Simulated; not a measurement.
# MgO: phonon dispersion

MgO (space group P6̄m2, No. 187), a = 2.909 Å and c = 2.658 Å. The plot shows phonons computed with PBEsol by density-functional perturbation theory on 4 × 4 × 4 wavevectors (a plane-wave cutoff of 420 eV and 20 × 20 × 12 k-points), at the computed lattice constants.

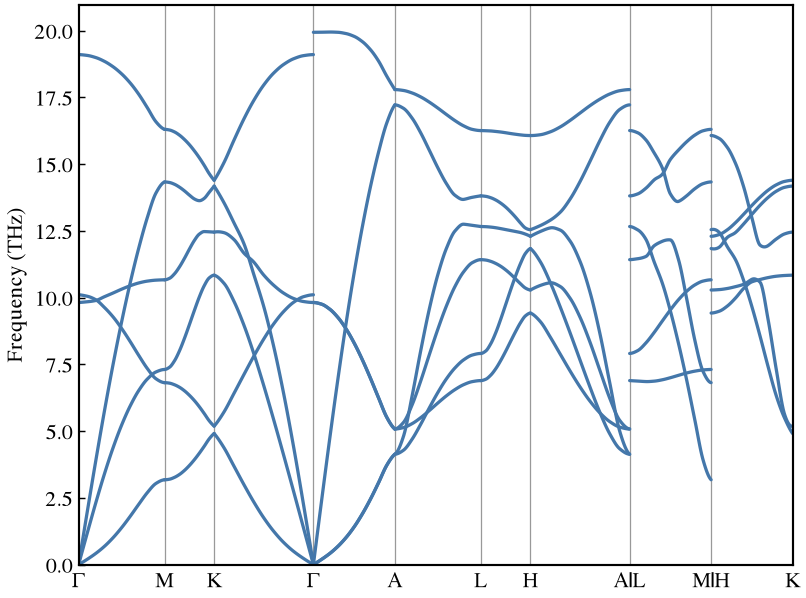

Six branches are drawn, three for each of the two atoms of the primitive cell. On the lines shown the spectrum ends at 19.95 THz, at Γ. Along Γ–A, for example, the two lowest branches coincide: they are the transverse acoustic pair, which reaches 4.13 THz at A. Close to Γ the long-range electric field of the longitudinal optical vibrations matters: towards A the highest mode starts at 19.94 THz, while without that field no zone-centre mode would lie above 10.10 THz. The splitting depends on the direction from which Γ is reached, so some branches jump there.

| point | frequencies (THz) |
| --- | --- |
| Γ (from M) | 0.00 (3×), 9.82, 10.11, 19.10 |
| M | 3.18, 6.81, 7.31, 10.67, 14.33, 16.30 |
| K | 4.91, 5.19, 10.84, 12.45, 14.18, 14.40 |
| A | 4.13 (2×), 5.08 (2×), 17.22, 17.79 |
| L | 6.89, 7.91, 11.42, 12.66, 13.81, 16.26 |
| H | 9.42, 10.29, 11.84, 12.30, 12.55, 16.07 |

This is not the usual form of MgO, which has the space group Fm3̄m.

Run time: 6.2 min on 4 threads of Arm Neoverse V1, shared host (DFPT phonons, PBEsol, MgO, 2 atoms, k-mesh 20×20×12, cutoff 420 eV, q-mesh 4×4×4).
